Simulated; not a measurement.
# H_i in MgO: formation energy and charge states

An H interstitial, placed behind an O atom, on its antibonding side (H_i) in MgO (Fm3̄m), in a supercell of 54 atoms. The energies are r²SCAN results of an electronic-structure code. Formation energies are given with chemical potentials of the pure elements. The solid line is the lowest formation energy, dotted lines continue each charge state, and the slope is the charge.

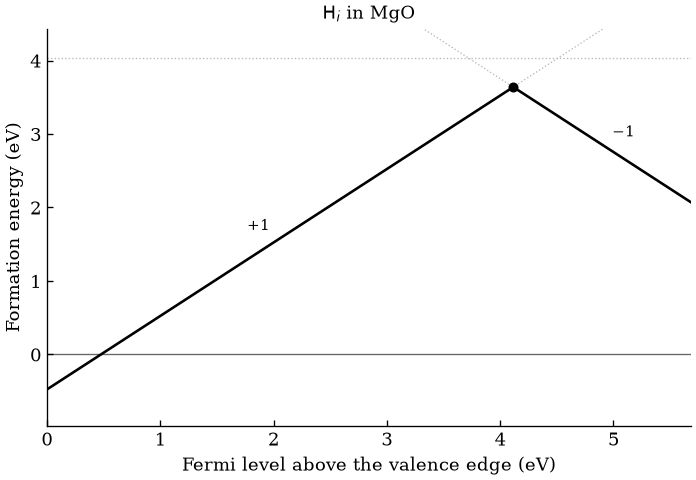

## Questions

1. Which charge state is the lowest with the Fermi level 3.4 eV above the valence edge, and what does the defect cost there?
2. Where is the level ε(+1/−1)?

## Answers

1. +1, at 2.92 eV.
2. 4.12 eV above the valence edge, which is 1.57 eV below the conduction edge.

Where a line runs below zero the crystal would take up the defect until the Fermi level has moved. Charge states from +1 to −1 were run. Only this site was run; in some charge states another one may be lower. Charged states carry corrections for the periodic images and the potential's zero, of up to 0.31 eV. The gap is 5.68 eV in r²SCAN, as a rule still less than the measured one. The chemical potential of H is that of the pure element; where a compound with the host's elements holds it more firmly, the true limit is lower, which raises all these energies alike and leaves the levels alone.

Values given without a source come from calculations.

Wall times in the study that this comes from, which may hold more runs than are used here, all on 4 threads of Arm Neoverse V1, shared host:

| run | level | formula | atoms | charge | k-mesh | cutoff | runs | wall time |
| --- | --- | --- | --- | --- | --- | --- | --- | --- |
| relaxation of atoms | r2SCAN | Mg27HO27 | 55 | -1 | 1×1×1 | 500 eV | 1 | 2.7 min |
| relaxation of atoms | r2SCAN, spin-polarised | Mg27HO27 | 55 | 0 | 1×1×1 | 500 eV | 1 | 6.3 min |
| relaxation of atoms | r2SCAN | Mg27HO27 | 55 | +1 | 1×1×1 | 500 eV | 1 | 92 s |
| SCF and bands | r2SCAN | MgO | 2 | 0 | 3×3×3 | 500 eV | 1 | 0.88 s |
| SCF, from a saved state | r2SCAN | Mg27HO27 | 55 | -1 | 2×2×2 | 500 eV | 1 | 63 s |
| SCF, from a saved state | r2SCAN, spin-polarised | Mg27HO27 | 55 | 0 | 2×2×2 | 500 eV | 2 | 2.6 to 2.8 min each |
| SCF and fields at the nuclei, from a saved state | r2SCAN, spin-polarised | Mg27HO27 | 55 | 0 | 2×2×2 | 500 eV | 1 | 2.8 min |
| SCF, from a saved state | r2SCAN | Mg27HO27 | 55 | +1 | 2×2×2 | 500 eV | 1 | 61 s |
| SCF and bands | r2SCAN | MgO | 2 | 0 | 6×6×6 | 500 eV | 1 | 1 s |
| place-levels (post-processing) | r2SCAN | Mg27HO27 | 55 | 0 | – | – | 1 | 0.34 s |

Each time is that of one step. Some steps read the files of earlier runs, which need not all be listed here.
